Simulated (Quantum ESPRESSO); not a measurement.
# BaZrO₃: infrared lines

BaZrO₃ (space group Pm3̄m, No. 221); a = 4.150 Å. The modes were computed with LDA in Quantum ESPRESSO (a plane-wave cutoff of 1143 eV and 6 × 6 × 6 k-points), at the computed lattice constants. Each line is drawn with a width of 8 cm⁻¹, chosen for the plot; the lines are those of transverse modes, and the longitudinal ones of polar modes lie higher.

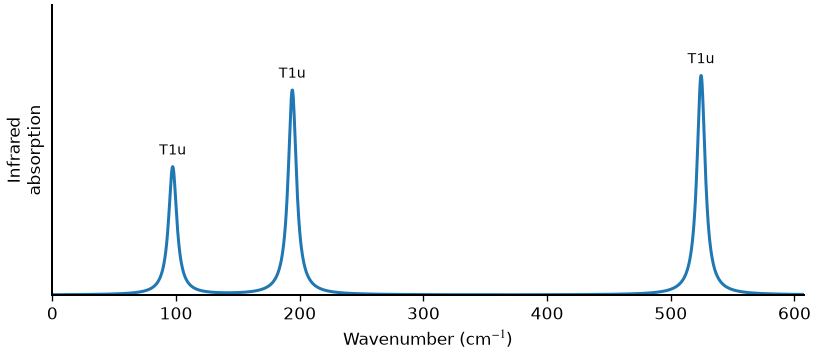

Of the 15 modes at the zone centre three are acoustic. The other 12 lie at four frequencies. In the infrared spectrum the T1u mode at 524.5 cm⁻¹ is the strongest.

| frequency (cm⁻¹) | modes | symmetry | infrared (strongest = 100) |
| --- | --- | --- | --- |
| 97.3 | 3 | T1u | 58 |
| 172.3 | 3 | T2u | 0 |
| 194.0 | 3 | T1u | 93 |
| 524.5 | 3 | T1u | 100 |

Measured cost of this study's runs, whether or not they are used above (LDA, BaZrO3, 5 atoms, k-mesh 6×6×6, cutoff 84 Ry), on shared hosts:

| program | run | hardware | wall time |
| --- | --- | --- | --- |
| Quantum ESPRESSO's pw.x | SCF | 4 MPI ranks of Intel Xeon at 2.70GHz | 17 s |
| Quantum ESPRESSO's ph.x | phonons by linear response | 4 MPI ranks of Intel Xeon at 2.70GHz | 26 min |
| Quantum ESPRESSO's dynmat.x | zone-centre modes, IR and Raman | 1 thread of Intel Xeon at 2.70GHz | 0.66 s |

Each time is that of one step. Some steps read the files of earlier runs, which need not all be listed here.

[This study's Quantum ESPRESSO runs used a patched development version (8.0dev).]
